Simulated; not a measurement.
**CN (doublet): correlated methods under varied settings at distance N1–C2 = 1.160 Å**

Aim: run CN (doublet) at one geometry under a spread of methods and options, and see what each costs and gives.

Computed with an electronic-structure code, Gaussian basis. Level: the settings change from run to run.

27 further runs of the same task are left out: 7 for a known fault of the program, 17 that didn't finish, 3 set aside as unsound or not needed.

## Step 1: The geometry

The geometry derives from a PBE0/def2-TZVP stationary point (not a proven minimum). One bond is set to the value named and the two fragments are kept rigid.

2 atoms, charge 0, spin multiplicity 2.

Atoms are counted from 1 here; the program's logs count them from 0.

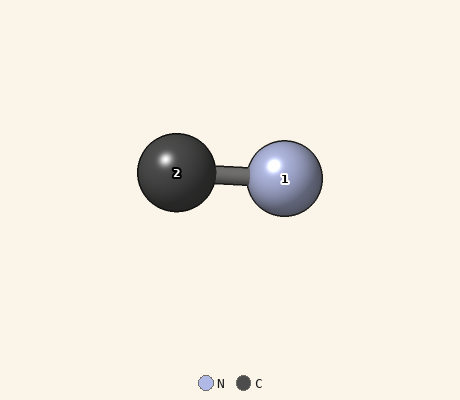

The geometry (nitrogen light blue, carbon dark grey); atoms are numbered from 1 in the order of the file.

## Step 2: CASCI(3,3)/STO-3G

The input, in.yaml:

```yaml
crystal:
  periodic: [false, false, false]
  atoms:
    - {symbol: N, position_ang: [0.000000, 0.000000, 0.000000]}
    - {symbol: C, position_ang: [0.000000, 0.000000, 1.160084]}
basis:
  gaussian: {orbitals: STO-3G}
magnetization: {spin_polarized: false, initial_magnetization: 1}
correlation: {active_space: {window: {electrons: 3, orbitals: 3}, fixed_orbitals: true}}
output: {forces: true}
```

The run is started by

```
> dft run in.yaml --threads 1 --pin off --events-out ev --progress --plain --max-ram 2393MiB
```

Log:

```text
Functional definition: HF
  name "HF"
  cite "Fock, Z. Phys. 61, 126 (1930) doi:10.1007/BF01340294"
  parent pbe
  exchange = exact_x
  correlation = 0
133 factors; integrals over basis functions are off by at most 4.0e-6 eV
mean field evaluation 1: about -2474.6601 eV, gradient 1.9e1 eV
mean field evaluation 2: about -2474.6656 eV, gradient 1.9e1 eV
mean field evaluation 4: about -2475.8159 eV, gradient 2.4e0 eV
mean field evaluation 8: about -2474.8986 eV, gradient 1.3e1 eV
mean field evaluation 16: about -2476.1675 eV, gradient 7.5e-5 eV
mean field evaluation 32: about -2474.9643 eV, gradient 1.2e0 eV
mean field -2476.16748965 eV, -90.9974768379 hartree, gradient 1.5e-6 eV, S^2 0.750000; 5 other end points of the search recorded, 0 dependent functions left out
reference -2476.16748965 eV, -90.9974768379 hartree; 7, 6 occupied and 3, 4 virtual orbitals, 133 factors
state -2477.25664875 eV, -91.0375026965 hartree
the calculation of the forces begins
WARN: the results are in doubt because the space or a class takes a part of the degenerate orbitals at -12.2479 eV
Total energy: -2477.25664875 eV, -91.0375026965 hartree
Atom 0 at     0.000000     0.000000     0.000000 Å, force     0.000000    -0.000000    -3.105720 eV/Å
Atom 1 at     0.000000     0.000000     1.160084 Å, force    -0.000000     0.000000     3.105720 eV/Å
Dipole moment:     0.000000    -0.000000     0.391612 e Å
In doubt: the space or a class takes a part of the degenerate orbitals at -12.2479 eV
```

Wall time 0.12 s (1 thread of Arm Neoverse V1, shared host).

From the report: 5 determinants; active occupations 1.91, 1.00, 0.09. The program marks this result as in doubt; its last lines say why.

## Step 3: HF/6-31G

The input, in.yaml:

```yaml
crystal:
  periodic: [false, false, false]
  atoms:
    - {symbol: N, position_ang: [0.000000, 0.000000, 0.000000]}
    - {symbol: C, position_ang: [0.000000, 0.000000, 1.160084]}
basis:
  gaussian: {orbitals: 6-31G}
magnetization: {spin_polarized: false, initial_magnetization: 1}
hamiltonian: {xc: hf}
scf: {lower_state_search: full}
output: {orbitals: {seedname: orbitals}}
```

Launched as before.

Log, cut to the lines that bear on the results:

```text
Functional definition: HF
  name "HF"
  cite "Fock, Z. Phys. 61, 126 (1930) doi:10.1007/BF01340294"
  parent pbe
[...]
259 factors; integrals over basis functions are off by at most 1.9e-4 eV
[...]
a density is far from that of the atoms, so the factors are made again for it
278 factors; integrals over basis functions are off by at most 4.6e-5 eV
[...]
mean field -2507.27347741 eV, -92.1406008037 hartree, gradient 2.2e-5 eV, S^2 0.750000; 0 other end points of the search recorded, 0 dependent functions left out
reference -2507.27347741 eV, -92.1406008037 hartree; 7, 6 occupied and 11, 12 virtual orbitals, 278 factors
Total energy: -2507.27347741 eV, -92.1406008037 hartree
```

Wall time 0.22 s (1 thread of Arm Neoverse V1, shared host).

## Step 4: CCSD on ROHF/6-31G

The input, in.yaml:

```yaml
crystal:
  periodic: [false, false, false]
  atoms:
    - {symbol: N, position_ang: [0.000000, 0.000000, 0.000000]}
    - {symbol: C, position_ang: [0.000000, 0.000000, 1.160084]}
basis:
  gaussian: {orbitals: 6-31G, point_charges: [{charge: 1.00, position_ang: [2.823, -0.060, 0.041]}]}
magnetization: {spin_polarized: false, initial_magnetization: 1}
correlation: {method: ccsd, electrons: valence}
```

The command is unchanged.

Log, cut to the lines that bear on the results:

```text
Functional definition: HF
  name "HF"
  cite "Fock, Z. Phys. 61, 126 (1930) doi:10.1007/BF01340294"
  parent pbe
[...]
259 factors; integrals over basis functions are off by at most 1.9e-4 eV
[...]
a density is far from that of the atoms, so the factors are made again for it
278 factors; integrals over basis functions are off by at most 4.6e-5 eV
[...]
mean field -2507.53706180 eV, -92.1502873515 hartree, gradient 2.5e-6 eV, S^2 0.750000; 6 other end points of the search recorded, 0 dependent functions left out
[...]
determinant -2507.53706180 eV, -92.1502873515 hartree, with singles and doubles -2513.23187031 eV, -92.3595677041 hartree
determinant -2506.75313135 eV, -92.1214784387 hartree, with singles and doubles -2511.15034386 eV, -92.2830730182 hartree
2 core orbitals not correlated: weight in the atoms' cores, before any rotation towards them, 1.000 or more for the frozen orbitals, at most 0.000 for the correlated occupied ones
reference -2507.53706180 eV, -92.1502873515 hartree; 5, 4 occupied and 11, 12 virtual orbitals, 278 factors
second order -5.51039699 eV of doubles, -0.05846226 eV of singles
cycle   1  -5.69066179 eV  change    4.1e-3 eV  update   4.9e-3
[...]
cycle  10  -5.69544455 eV  change   -3.3e-6 eV  update   6.4e-6
WARN: the results are in doubt because among natural orbitals full CI differs from the method by -0.109 eV
Total energy: -2513.23250635 eV, -92.3595910784 hartree
In doubt: among natural orbitals full CI differs from the method by -0.109 eV
```

Run time: 1.1 s. Hardware: 1 thread of Arm Neoverse V1, shared host.

From the report: correlation -5.6954 eV; T1 0.051; largest double amplitude 0.11. The program marks this result as in doubt; its last lines say why.

## Step 5: CASCI(5,8)/6-31G

The input, in.yaml:

```yaml
crystal:
  periodic: [false, false, false]
  atoms:
    - {symbol: N, position_ang: [0.000000, 0.000000, 0.000000]}
    - {symbol: C, position_ang: [0.000000, 0.000000, 1.160084]}
basis:
  gaussian: {orbitals: 6-31G}
magnetization: {spin_polarized: false, initial_magnetization: 1}
correlation: {active_space: {window: {electrons: 5, orbitals: 8}, fixed_orbitals: true}}
output: {forces: true}
```

Same command.

Log, cut to the lines that bear on the results:

```text
Functional definition: HF
  name "HF"
  cite "Fock, Z. Phys. 61, 126 (1930) doi:10.1007/BF01340294"
  parent pbe
[...]
259 factors; integrals over basis functions are off by at most 1.9e-4 eV
[...]
a density is far from that of the atoms, so the factors are made again for it
278 factors; integrals over basis functions are off by at most 4.6e-5 eV
[...]
mean field -2507.27347741 eV, -92.1406008037 hartree, gradient 2.7e-6 eV, S^2 0.750000; 7 other end points of the search recorded, 0 dependent functions left out
reference -2507.27347741 eV, -92.1406008037 hartree; 7, 6 occupied and 11, 12 virtual orbitals, 278 factors
state -2509.67244874 eV, -92.2287613742 hartree
[...]
Total energy: -2509.67244874 eV, -92.2287613742 hartree
Atom 0 at     0.000000     0.000000     0.000000 Å, force    -0.000000     0.000000    -2.919625 eV/Å
Atom 1 at     0.000000     0.000000     1.160084 Å, force     0.000000    -0.000000     2.919625 eV/Å
Dipole moment:     0.000000     0.000000     0.424444 e Å
```

Wall time 0.37 s (1 thread of Arm Neoverse V1, shared host).

From the report: 402 determinants; active occupations 1.92, 1.92, 1.00, 0.08, 0.08, 0.00, 0.00, 0.00.

## Step 6: CISDT/6-31G

Edit in.yaml of step 5 so:

```diff
@@ -8,3 +8,2 @@
 magnetization: {spin_polarized: false, initial_magnetization: 1}
-correlation: {active_space: {window: {electrons: 5, orbitals: 8}, fixed_orbitals: true}}
-output: {forces: true}
+correlation: {active_space: {ras: {orbitals: [4, 1, 11], electrons: 9, max_holes: 3, max_particles: 3}, fixed_orbitals: true}}
```

Same command.

Log, cut to the lines that bear on the results:

```text
Functional definition: HF
  name "HF"
  cite "Fock, Z. Phys. 61, 126 (1930) doi:10.1007/BF01340294"
  parent pbe
[...]
259 factors; integrals over basis functions are off by at most 1.9e-4 eV
[...]
a density is far from that of the atoms, so the factors are made again for it
278 factors; integrals over basis functions are off by at most 4.6e-5 eV
[...]
mean field -2507.27347741 eV, -92.1406008037 hartree, gradient 2.7e-6 eV, S^2 0.750000; 7 other end points of the search recorded, 0 dependent functions left out
reference -2507.27347741 eV, -92.1406008037 hartree; 7, 6 occupied and 11, 12 virtual orbitals, 278 factors
state -2512.85228622 eV, -92.3456182461 hartree
Total energy: -2512.85228622 eV, -92.3456182461 hartree
```

It took 1.3 s on 1 thread of Arm Neoverse V1, shared host.

From the report: 18,988 determinants.

## Step 7: MRCISD+Q(relaxed)(1,5)/6-31G

The input, in.yaml:

```yaml
crystal:
  periodic: [false, false, false]
  atoms:
    - {symbol: N, position_ang: [0.000000, 0.000000, 0.000000]}
    - {symbol: C, position_ang: [0.000000, 0.000000, 1.160084]}
basis:
  gaussian: {orbitals: 6-31G}
magnetization: {spin_polarized: false, initial_magnetization: 1}
correlation: {method: fic_mrcisd_q_relaxed, electrons: outside_noble_gas, active_space: {window: {electrons: 1, orbitals: 5}}}
accuracy: high
```

The command is unchanged.

Log, cut to the lines that bear on the results:

```text
Functional definition: HF
  name "HF"
  cite "Fock, Z. Phys. 61, 126 (1930) doi:10.1007/BF01340294"
  parent pbe
[...]
415 factors; integrals over basis functions are off by at most 2.6e-9 eV
[...]
mean field -2507.27348254 eV, -92.1406009922 hartree, gradient 2.3e-8 eV, S^2 0.750000; 6 other end points of the search recorded, 0 dependent functions left out
reference -2507.27348254 eV, -92.1406009922 hartree; 7, 6 occupied and 11, 12 virtual orbitals, 415 factors
state -2507.27348254 eV, -92.1406009922 hartree
contracted CI cycle   1: correlation 0.00000000 eV, 0.0000000000 hartree, residual 1.92e1 eV
contracted CI cycle   2: correlation -4.82647270 eV, -0.1773696001 hartree, residual 3.97e0 eV
contracted CI cycle   3: correlation -5.19291334 eV, -0.1908360454 hartree, residual 1.74e0 eV
contracted CI cycle   4: correlation -5.26159595 eV, -0.1933600846 hartree, residual 7.91e-1 eV
[...]
contracted CI cycle  11: correlation -4.19146987 eV, -0.1540336767 hartree, residual 9.63e-4 eV
contracted CI cycle  12: correlation -4.19146990 eV, -0.1540336776 hartree, residual 3.81e-4 eV
contracted CI cycle  13: correlation -4.19146990 eV, -0.1540336777 hartree, residual 1.36e-4 eV
contracted CI cycle  14: correlation -4.19146990 eV, -0.1540336777 hartree, residual 5.24e-5 eV
contracted CI cycle  15: correlation -4.19146990 eV, -0.1540336777 hartree, residual 2.22e-5 eV
contracted CI cycle  16: correlation -4.19146990 eV, -0.1540336777 hartree, residual 9.55e-6 eV
contracted CI cycle  17: correlation -4.19146990 eV, -0.1540336777 hartree, residual 3.55e-6 eV
contracted CI cycle  18: correlation -4.19146990 eV, -0.1540336777 hartree, residual 1.16e-6 eV
state -2506.69364306 eV, -92.1192922844 hartree; corrected -2511.21264996 eV, -92.2853627251 hartree
state -2507.27348254 eV, -92.1406009922 hartree; corrected -2513.20241186 eV, -92.3584851263 hartree
WARN: 4 active orbitals are nearly empty or full. The corrections depend on them more than the energy does, and are more stable in an active space without them
Total energy: -2513.20241186 eV, -92.3584851263 hartree
```

Run time: 1.9 s. Hardware: 1 thread of Arm Neoverse V1, shared host.

From the report: 2 determinants; active occupations 1.00, 0.00, 0.00, 0.00, 0.00. The report marks this result as in doubt.

## Step 8: CCSDT on UHF/6-31G

The input, in.yaml:

```yaml
crystal:
  periodic: [false, false, false]
  atoms:
    - {symbol: N, position_ang: [0.000000, 0.000000, 0.000000]}
    - {symbol: C, position_ang: [0.000000, 0.000000, 1.160084]}
basis:
  gaussian: {orbitals: 6-31G}
magnetization: {spin_polarized: true, initial_magnetization: 1}
correlation: {method: ccsdt, electrons: outside_noble_gas}
scf: {lower_state_search: light}
output: {forces: true}
```

The command is unchanged.

Log, cut to the lines that bear on the results:

```text
Functional definition: HF
  name "HF"
  cite "Fock, Z. Phys. 61, 126 (1930) doi:10.1007/BF01340294"
  parent pbe
[...]
406 factors; integrals over basis functions are off by at most 2.8e-8 eV
[...]
mean field -2507.84638580 eV, -92.1616547987 hartree, gradient 3.6e-6 eV, S^2 1.216504; 8 other end points of the search recorded, 0 dependent functions left out
determinant -2507.84638580 eV, -92.1616547987 hartree, with singles and doubles -2513.01647862 eV, -92.3516522054 hartree
determinant -2506.71849177 eV, -92.1202054577 hartree, with singles and doubles -2511.11434836 eV, -92.2817502077 hartree
2 core orbitals not correlated: weight in the atoms' cores, before any rotation towards them, 1.000 or more for the frozen orbitals, at most 0.000 for the correlated occupied ones
reference -2507.84638580 eV, -92.1616547987 hartree; 5, 4 occupied and 11, 12 virtual orbitals, 406 factors
second order -4.10156690 eV of doubles, -0.00000000 eV of singles
cycle   1  -4.15181635 eV  change   -5.0e-2 eV  update   1.2e-1
[...]
cycle  20  -5.42264450 eV  change    1.6e-7 eV  update   4.2e-7
[...]
Total energy: -2513.26903029 eV, -92.3609333083 hartree
Atom 0 at     0.000000     0.000000     0.000000 Å, force    -0.000000    -0.000000    -5.134435 eV/Å
Atom 1 at     0.000000     0.000000     1.160084 Å, force     0.000000     0.000000     5.134435 eV/Å
Dipole moment:     0.000000     0.000000     0.320521 e Å
```

It took 3.9 s on 1 thread of Arm Neoverse V1, shared host.

From the report: ⟨S²⟩ of the determinant 1.217 (pure doublet: 0.75); correlation -5.4226 eV; T1 0.095; largest double amplitude 0.12.

## Step 9: CCSDT(Q)/B on ROHF/6-31G*

The input, in.yaml:

```yaml
crystal:
  periodic: [false, false, false]
  atoms:
    - {symbol: N, position_ang: [0.000000, 0.000000, 0.000000]}
    - {symbol: C, position_ang: [0.000000, 0.000000, 1.160084]}
basis:
  gaussian: {orbitals: "6-31G*"}
magnetization: {spin_polarized: false, initial_magnetization: 1}
correlation: {method: ccsdt_q_b, electrons: outside_noble_gas}
```

Launched as before.

Log, cut to the lines that bear on the results:

```text
Functional definition: HF
  name "HF"
  cite "Fock, Z. Phys. 61, 126 (1930) doi:10.1007/BF01340294"
  parent pbe
[...]
491 factors; integrals over basis functions are off by at most 1.3e-7 eV
[...]
mean field -2508.58586179 eV, -92.1888300403 hartree, gradient 1.9e-6 eV, S^2 0.750000; 6 other end points of the search recorded, 0 dependent functions left out
[...]
determinant -2508.58586179 eV, -92.1888300403 hartree, with singles and doubles -2516.25448330 eV, -92.4706466829 hartree
determinant -2508.31724742 eV, -92.1789586442 hartree, with singles and doubles -2514.91836073 eV, -92.4215450839 hartree
2 core orbitals not correlated: weight in the atoms' cores, before any rotation towards them, 1.000 or more for the frozen orbitals, at most 0.000 for the correlated occupied ones
reference -2508.58586179 eV, -92.1888300403 hartree; 5, 4 occupied and 23, 24 virtual orbitals, 491 factors
second order -7.30116118 eV of doubles, -0.06806443 eV of singles
cycle   1  -7.11944203 eV  change    2.5e-1 eV  update   1.2e-1
[...]
cycle  19  -8.07514751 eV  change   -7.8e-7 eV  update   6.9e-7
perturbative correction -0.03934449 eV, -0.0014458835 hartree
Total energy: -2516.70035380 eV, -92.4870321213 hartree
```

Wall time 7.5 s (1 thread of Arm Neoverse V1, shared host).

From the report: correlation -8.1145 eV; T1 0.058; largest double amplitude 0.11.

## Step 10: CCSDT(Q) on UHF/6-31G

The input, in.yaml:

```yaml
crystal:
  periodic: [false, false, false]
  atoms:
    - {symbol: N, position_ang: [0.000000, 0.000000, 0.000000]}
    - {symbol: C, position_ang: [0.000000, 0.000000, 1.160084]}
basis:
  gaussian: {orbitals: 6-31G, fitting: {mean_field: def2-universal-jkfit}}
magnetization: {spin_polarized: true, initial_magnetization: 1}
hamiltonian: {pseudopotentials: {relativity: scalar}}
correlation: {method: ccsdt_q, electrons: outside_noble_gas}
accuracy: high
output: {forces: true}
```

Launched as before.

Log, cut to the lines that bear on the results:

```text
Functional definition: HF
  name "HF"
  cite "Fock, Z. Phys. 61, 126 (1930) doi:10.1007/BF01340294"
  parent pbe
[...]
152 factors; integrals over basis functions are off by at most 4.1e-3 eV
[...]
mean field -2508.98167463 eV, -92.2033758937 hartree, gradient 3.0e-8 eV, S^2 1.217034; 7 other end points of the search recorded, 0 dependent functions left out
determinant -2508.98167463 eV, -92.2033758937 hartree, with singles and doubles -2514.15494679 eV, -92.3934901389 hartree
determinant -2507.86187610 eV, -92.1622240567 hartree, with singles and doubles -2512.25832610 eV, -92.3237906142 hartree
2 core orbitals not correlated: weight in the atoms' cores, before any rotation towards them, 1.000 or more for the frozen orbitals, at most 0.000 for the correlated occupied ones
reference -2508.98167463 eV, -92.2033758937 hartree; 5, 4 occupied and 11, 12 virtual orbitals, 152 factors
second order -4.10260381 eV of doubles, -0.00000000 eV of singles
cycle   1  -4.15272676 eV  change   -5.0e-2 eV  update   1.2e-1
[...]
cycle  32  -5.42585477 eV  change   1.0e-10 eV  update  1.7e-10
perturbative correction -0.04679645 eV, -0.0017197380 hartree
[...]
Total energy: -2514.45432585 eV, -92.4044921166 hartree
Relativity: scalar
Atom 0 at     0.000000     0.000000     0.000000 Å, force     0.000000    -0.000000    -5.270159 eV/Å
Atom 1 at     0.000000     0.000000     1.160084 Å, force    -0.000000     0.000000     5.270159 eV/Å
Dipole moment:     0.000000     0.000000     0.311376 e Å
```

Wall time 11 s (1 thread of Arm Neoverse V1, shared host).

From the report: ⟨S²⟩ of the determinant 1.217 (pure doublet: 0.75); correlation -5.4727 eV; T1 0.095; largest double amplitude 0.12.

## Step 11: The runs in one table

Where basis and cores are those of an earlier FCI/6-31G run (-2513.3178 eV), and the state is the same kind, the miss against it is given. † marks a result that the program doubts.

| level | correlated | functions | energy (eV) | from FCI (meV) | time |
| --- | --- | --- | --- | --- | --- |
| CASCI(3,3)/STO-3G † |  | 10 | -2477.2566 |  | 0.12 s |
| HF/6-31G |  | 18 | -2507.2735 | 6044.4 | 0.22 s |
| CCSD on ROHF/6-31G (beside a point charge) † | valence | 18 | -2513.2325 |  | 1.1 s |
| CASCI(5,8)/6-31G |  | 18 | -2509.6724 | 3645.4 | 0.37 s |
| CISDT/6-31G | outside noble gas | 18 | -2512.8523 | 465.5 | 1.3 s |
| MRCISD+Q(relaxed)(1,5)/6-31G † | outside noble gas | 18 | -2513.2024 | 115.4 | 1.9 s |
| CCSDT on UHF/6-31G | outside noble gas | 18 | -2513.2690 | 48.8 | 3.9 s |
| CCSDT(Q)/B on ROHF/6-31G* | outside noble gas | 30 | -2516.7004 |  | 7.5 s |
| CCSDT(Q) on UHF/6-31G (relativity set) | outside noble gas | 18 | -2514.4543 |  | 11 s |

## Step 12: Summary of results

| quantity | value |
| --- | --- |
| runs | 9 |
| quickest | CASCI(3,3)/STO-3G †, 0.12 s |
| slowest | CCSDT(Q) on UHF/6-31G (relativity set), 11 s |

Total energies in different bases, with other cores or another treatment of relativity can't be set against each other. CCSDT(Q) on UHF/6-31G (relativity set) took 92 times as long as CASCI(3,3)/STO-3G †; the jobs differ in more than the method. Among the correlated runs with a miss given, it spans +49 to +466 meV. Hartree-Fock, CASSCF and CASCI lack dynamic correlation by design.
